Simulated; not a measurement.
# SiC (Moissanite 3C, F-43m): zone-centre modes against carrier density, part 2 of 2

Aim: how far do free carriers move the optical modes of SiC (Moissanite 3C, F-43m)?

DFT LDA, scalar-relativistic, plane waves, PAW; PAW set soft_1.

So far. Step 3 (Tight relaxation): The forces vanish by symmetry and the pressure is 0.000 GPa, within the tolerances set. The cell now holds 10.14 Å³/atom. Step 4 (Ground state of a member: no carriers): The forces vanish by symmetry. The relaxed cell has a = 4.329 Å (conventional setting).

**5. Modes of this member: no carriers**

Phonons follow from the second derivative of the energy, found here by linear response.

The zone-centre modes follow for no carriers.

The input, input.yaml:

```yaml
crystal:
  lattice:
    - [0.0, 2.1645341292, 2.1645341292]
    - [2.1645341292, 0.0, 2.1645341292]
    - [2.1645341292, 2.1645341292, 0.0]
  atoms:
    - { symbol: C, position: [0.75, 0.75, 0.75] }
    - { symbol: Si, position: [0.0, 0.0, 0.0] }
kpoints:
  mp_grid: { grid: [36, 36, 36] }
hamiltonian:
  xc: lda
  pseudopotentials: { kind: paw, paw: { folder: soft_1 }, xc_functional: pbe }
scf:
  occupations: { method: fermi_dirac, width: 0.03 }
output:
  eigenvalues: true
phonons:
  method: dfpt
```

On the command line:

```bash
$ dft run input.yaml --threads 4 --pin off --max-ram 16384MiB --backend cpu --events-out ev --progress --plain --runs-dir out
```

Numbers of over 12 decimals in the logs are rounded to 6 here.

What it wrote:

```text
zone centre: on kpoints.mp_grid the ground state, and the responses unless they are solved on pairs of k-points, stand on 3349 of the mesh's 46656 k-points, reduced under 8 symmetry operations, with k and −k counted as one. Each operation leaves every solved displacement unchanged or reverses it
[...]
Crystal: 2 atoms, lattice volume = 20.283 Å³
Basis set: ecut = 420 eV, 411 PW (Γ), exchange–correlation on 48×48×48 points (8 copies of the dense FFT grid, shifted against one another)
Bands: 8, of which v1, the nominal top of the filled ones, is band 4 counted from 1 (3 counted from 0)
Symmetry: 24 space group operations
k-points: 3349 of 46656 (irreducible under 8 space group operations, time reversal used)
[...]
SCF iter   1: F=—  HF=-853.799644 eV  |F-HF|=—  |Δ(HF+E_count)|=         —  Δρ=1.41e-1  dr2=4.89e0  ethr=3.10e-3  ⟨swp⟩=6.1  Hψ=230857  notcnv=0
[...]
SCF iter   8: F=-852.205144 eV  HF=-852.205144 eV  |F-HF|=3.41e-13  |Δ(HF+E_count)|=  5.51e-11  Δρ=1.30e-7  dr2=1.37e-12  ethr=1.00e-12  ⟨swp⟩=4.9  Hψ=125346  notcnv=0
SCF 1 converged in 8 iterations: F = -852.205144 eV  dr2 = 1.37e-12
[...]
DFPT response loops at Γ: preconditioner auto → none (the input reference at scf.mixing.eps_inf says where Resta's filter doesn't serve); β = 0.50; Broyden in place of MSR1
SCF converged after 8 iterations
Free energy (F): -852.205144 eV
[...]
Internal energy: -852.205144 eV  (E = F + TS)
E sigma→0 (E₀):  -852.205144 eV
Fermi energy:    10.185170 eV
[...]
--- Band table (eV; the first three rows and the last of 3349) ---
[...]
--- Phonons (Γ-DFPT): 2 representative perturbations + reference, on 3349 of 46656 k-points (Σ response iterations 6) ---
  k mesh reduced under 8 symmetry operations, with k and −k counted as one. Each operation leaves every solved displacement unchanged or reverses it
  ASR residual: 6.802e-5 → 0.000e0 eV/Å²; symmetrization residual: 1.292e-7 eV/Å²
  ASR residual per site (eV/Å²): 6.80e-5 1.24e-5
  Γ frequencies (cm⁻¹): 0.00 0.00 0.00 797.81 797.81 797.81
  non-analytic LO–TO correction: not included (Born effective charges unavailable; polar crystals: no LO–TO splitting at Γ)
```

Wall time 52 s (4 threads of Arm Neoverse V1, shared host); peak memory 1.7 GiB.

Numbers from this step:

```
sum-rule residual before enforcement                    : 6.80e-5 eV/Å²
point group                                             : -43m
highest optical mode at the zone centre (no LO-TO term) : 797.8 cm⁻¹
lowest optical zone-centre mode                         : 797.8 cm⁻¹
```

Without the LO-TO term. Patterns of degenerate modes are one choice out of their space. Modes at Γ, with each element's share of the kinetic energy:

| mode | frequency (cm⁻¹) | symmetry | C % | Si % |
| --- | --- | --- | --- | --- |
| 1 | 0.0 | acoustic | 30 | 70 |
| 2 | 0.0 | acoustic | 30 | 70 |
| 3 | 0.0 | acoustic | 30 | 70 |
| 4 | 797.8 | T2 | 70 | 30 |
| 5 | 797.8 | T2 | 70 | 30 |
| 6 | 797.8 | T2 | 70 | 30 |

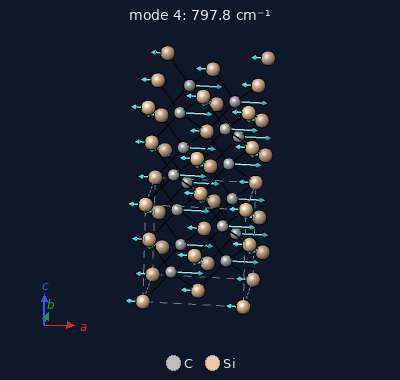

Displacement patterns of mode 4 at Γ; arrows are exaggerated. Bonds to atoms that aren't drawn are left out. 1×2×2 conventional cells are drawn. Some periodic images of atoms are drawn too.

The optical mode without the LO-TO term lies at 797.8 cm⁻¹.

**6. Ground state of a member: 15 × 10²⁰ holes per cm³**

The cell of the neutral crystal is kept with 15 × 10²⁰ holes per cm³, balanced by a uniform background. The bands are sampled on 36×36×36 points with Fermi-Dirac filling of 0.03 eV.

input.yaml: that of step 5 with these lines changed.

```diff
@@ -8,2 +8,3 @@
     - { symbol: Si, position: [0.0, 0.0, 0.0] }
+total_charge: 0.030424
 kpoints:
@@ -16,4 +17,4 @@
 output:
+  forces: true
+  stress: true
   eigenvalues: true
-phonons:
-  method: dfpt
```

What it wrote:

```text
[...]
Crystal: 2 atoms, lattice volume = 20.283 Å³
Basis set: ecut = 420 eV, 411 PW (Γ)
Bands: 8, of which v1, the nominal top of the filled ones, is band 4 counted from 1 (3 counted from 0)
Symmetry: 24 space group operations
[...]
k-points: 1240 of 46656 (time reversal used)
[...]
Internal energy: -852.490870 eV  (E = F + TS)
E sigma→0 (E₀):  -852.491264 eV
Entropy (-TS):   -0.000788 eV (-0.394 meV/atom)
Fermi energy:    9.335678 eV
[...]
--- Stress (GPa, compression-positive) ---
        1.353464       0.000000      -0.000000
        0.000000       1.353464       0.000000
       -0.000000       0.000000       1.353464
  P = ⅓ Tr σ = 1.3535 GPa (13.535 kbar)
--- Band table (eV; the first three rows and the last of 1240) ---
[...]
[key lines of the parts left out:]
SCF converged after 7 iterations
Free energy (F): -852.491658 eV
```

The job ended after 7.9 s (4 threads; peak memory 0.59 GiB).

The forces vanish by symmetry.

**7. Modes of this member: 15 × 10²⁰ holes per cm³**

The zone-centre modes follow for 15 × 10²⁰ holes per cm³.

input.yaml: that of step 6 with these lines changed.

```diff
@@ -17,4 +17,4 @@
 output:
-  forces: true
-  stress: true
   eigenvalues: true
+phonons:
+  method: dfpt
```

What it wrote:

```text
[...]
Crystal: 2 atoms, lattice volume = 20.283 Å³
Basis set: ecut = 420 eV, 411 PW (Γ), exchange–correlation on 48×48×48 points (8 copies of the dense FFT grid, shifted against one another)
Bands: 8, of which v1, the nominal top of the filled ones, is band 4 counted from 1 (3 counted from 0)
Symmetry: 24 space group operations
k-points: 3349 of 46656 (irreducible under 8 space group operations, time reversal used)
[...]
Free energy (F): -852.491658 eV
[...]
Internal energy: -852.490870 eV  (E = F + TS)
E sigma→0 (E₀):  -852.491264 eV
Entropy (-TS):   -0.000788 eV (-0.394 meV/atom)
Fermi energy:    9.335687 eV
[...]
--- Band table (eV; the first three rows and the last of 3349) ---
[...]
ASR residual: 5.629e-5 → 0.000e0 eV/Å²; symmetrization residual: 9.862e-8 eV/Å²
  ASR residual per site (eV/Å²): 5.63e-5 8.82e-6
  Γ frequencies (cm⁻¹): 0.00 0.00 0.00 736.44 736.44 736.44
[...]
[key lines of the parts left out:]
SCF converged after 8 iterations
```

It took 52 s on 4 threads; peak memory 1.7 GiB; 3.2 min of CPU time.

Numbers from this step:

| Property | Result |
| --- | --- |
| sum-rule residual before enforcement | 5.63e-5 eV/Å² |
| highest optical mode at the zone centre (no LO-TO term) | 736.4 cm⁻¹ |
| lowest optical zone-centre mode | 736.4 cm⁻¹ |

Without the LO-TO term. Patterns of degenerate modes are one choice out of their space. The modes at Γ (shares of kinetic energy by element, %):

| mode | frequency (cm⁻¹) | symmetry | C % | Si % |
| --- | --- | --- | --- | --- |
| 1 | 0.0 | acoustic | 30 | 70 |
| 2 | 0.0 | acoustic | 30 | 70 |
| 3 | 0.0 | acoustic | 30 | 70 |
| 4 | 736.4 | T2 | 70 | 30 |
| 5 | 736.4 | T2 | 70 | 30 |
| 6 | 736.4 | T2 | 70 | 30 |

The optical mode without the LO-TO term lies at 736.4 cm⁻¹.

For the highest optical mode at the zone centre (no LO-TO term), step 5 gave 798 cm⁻¹; this run, with carriers -15 × 10²⁰ cm⁻³, gives 736 cm⁻¹ (-8 %).

**8. A check on a coarser mesh: 2 × 10²⁰ holes per cm³**

To see what the mesh is worth, the run for 2 × 10²⁰ holes per cm³ is repeated on 29×29×29 points.

input.yaml: that of step 7 with these lines changed.

```diff
@@ -8,5 +8,5 @@
     - { symbol: Si, position: [0.0, 0.0, 0.0] }
-total_charge: 0.030424
+total_charge: 0.004057
 kpoints:
-  mp_grid: { grid: [36, 36, 36] }
+  mp_grid: { grid: [29, 29, 29] }
 hamiltonian:
```

What it wrote:

```text
[...]
Crystal: 2 atoms, lattice volume = 20.283 Å³
Basis set: ecut = 420 eV, 411 PW (Γ), exchange–correlation on 48×48×48 points (8 copies of the dense FFT grid, shifted against one another)
Bands: 8, of which v1, the nominal top of the filled ones, is band 4 counted from 1 (3 counted from 0)
Symmetry: 24 space group operations
k-points: 1800 of 24389 (irreducible under 8 space group operations, time reversal used)
[...]
Free energy (F): -852.243775 eV
[...]
Internal energy: -852.243478 eV  (E = F + TS)
E sigma→0 (E₀):  -852.243627 eV
Entropy (-TS):   -0.000297 eV (-0.148 meV/atom)
Fermi energy:    9.484853 eV
[...]
--- Band table (eV; the first three rows and the last of 1800) ---
[...]
ASR residual: 6.250e-5 → 0.000e0 eV/Å²; symmetrization residual: 2.954e-7 eV/Å²
  ASR residual per site (eV/Å²): 6.25e-5 1.10e-5
  Γ frequencies (cm⁻¹): 0.00 0.00 0.00 776.12 776.12 776.12
[...]
[key lines of the parts left out:]
SCF converged after 8 iterations
```

Elapsed: 28 s, on 4 threads; peak memory 1.1 GiB; 1.7 min of CPU time.

Numbers from this step:

| Quantity | Value |
| --- | --- |
| sum-rule residual before enforcement | 6.25e-5 eV/Å² |
| highest optical mode at the zone centre (no LO-TO term) | 776.1 cm⁻¹ |
| lowest optical zone-centre mode | 776.1 cm⁻¹ |

The highest mode comes at 776.1 cm⁻¹, against 775.6 cm⁻¹ on 36×36×36 points.

**9. A check on a coarser mesh: 10 × 10²⁰ holes per cm³**

To see what the mesh is worth, the run for 10 × 10²⁰ holes per cm³ is repeated on 29×29×29 points.

input.yaml: that of step 8 with these lines changed.

```diff
@@ -8,3 +8,3 @@
     - { symbol: Si, position: [0.0, 0.0, 0.0] }
-total_charge: 0.004057
+total_charge: 0.020283
 kpoints:
```

What it wrote:

```text
[...]
Crystal: 2 atoms, lattice volume = 20.283 Å³
Basis set: ecut = 420 eV, 411 PW (Γ), exchange–correlation on 48×48×48 points (8 copies of the dense FFT grid, shifted against one another)
Bands: 8, of which v1, the nominal top of the filled ones, is band 4 counted from 1 (3 counted from 0)
Symmetry: 24 space group operations
k-points: 1800 of 24389 (irreducible under 8 space group operations, time reversal used)
[...]
Free energy (F): -852.396734 eV
[...]
Internal energy: -852.396017 eV  (E = F + TS)
E sigma→0 (E₀):  -852.396376 eV
Entropy (-TS):   -0.000717 eV (-0.358 meV/atom)
Fermi energy:    9.382774 eV
[...]
--- Band table (eV; the first three rows and the last of 1800) ---
[...]
ASR residual: 5.379e-5 → 0.000e0 eV/Å²; symmetrization residual: 2.823e-7 eV/Å²
  ASR residual per site (eV/Å²): 5.38e-5 8.27e-6
  Γ frequencies (cm⁻¹): 0.00 0.00 0.00 741.27 741.27 741.27
[...]
[key lines of the parts left out:]
SCF converged after 8 iterations
```

Run time: 28 s. Hardware: 4 threads; peak memory 1.1 GiB.

This step gave:

```
sum-rule residual before enforcement                    : 5.38e-5 eV/Å²
highest optical mode at the zone centre (no LO-TO term) : 741.3 cm⁻¹
lowest optical zone-centre mode                         : 741.3 cm⁻¹
```

The highest mode comes at 741.3 cm⁻¹, against 744.3 cm⁻¹ on 36×36×36 points.

**10. All members side by side**

The members are set side by side, also those not shown above.

Electrons count positive and holes negative; without the LO-TO term; modes are tracked from the neutral crystal by their patterns, and those within 0.3 cm⁻¹ of each other stand once; the cell of the neutral crystal is kept and the atoms are relaxed where symmetry leaves them free; all runs use 36×36×36 k points and Fermi-Dirac smearing of 0.03 eV. Optical modes along the series:

| carriers (10²⁰ cm⁻³) | mode 4 T2 (cm⁻¹) |
| --- | --- |
| -15 | 736.4 |
| -10 | 744.3 |
| -6 | 753.8 |
| -4 | 762.4 |
| -2 | 775.6 |
| -1 | 785 |
| 0 | 797.8 |

**11. Results**

| Item | Value |
| --- | --- |
| members | 7 |
| mode | mode 4 T2 |
| its frequency without carriers | 797.81 cm⁻¹ |
| its frequency at -15 × 10²⁰ cm⁻³ | 736.44 cm⁻¹ |

**Reading.** At 15 × 10²⁰ holes per cm³ the optical mode has moved by -61.37 cm⁻¹ from 797.81 cm⁻¹. At 2 and 10 × 10²⁰ cm⁻³ the coarser mesh moves the optical modes by up to 3.04 cm⁻¹, a measure of the error left by the mesh there. The response is adiabatic: the carriers follow the ions at once. Where they cannot, as for a zone-centre mode faster than their scattering, measured shifts differ, and line shapes are not given here. A static distortion lets holes move between the bands that it splits, which a fast mode allows only in part, so this softening can be well above the one seen in Raman spectra. The background stands for dopants without their size, scattering or local bonds, and the cell is that of the neutral crystal, although carriers also change the volume at rest, which would shift the modes as well. Spin-orbit coupling, which splits the valence bands that hold the holes, is left out. In a polar crystal the carriers also screen the field of the longitudinal modes, often the largest effect; only modes without that field are treated here. These are harmonic frequencies of a static lattice, with warm electrons: anharmonic shifts, linewidths and thermal expansion are left out. The PAW files were made for PBE; the program adapts parts of them to the functional of the run, but their partial waves stay those of PBE, an approximation that was not tested in this session. Only the zone centre was solved, so an instability at another wavevector cannot show here.

[Logs are printed without paths, hosts, clocks, repeated set-up lines and the standing remarks that a program may print on its own settings, such as how far it seeks lower states.]

[Hosts, paths, dates, database ids (printed as entryN), source tags and the programs' standing remarks are cut or masked in the printed files.]
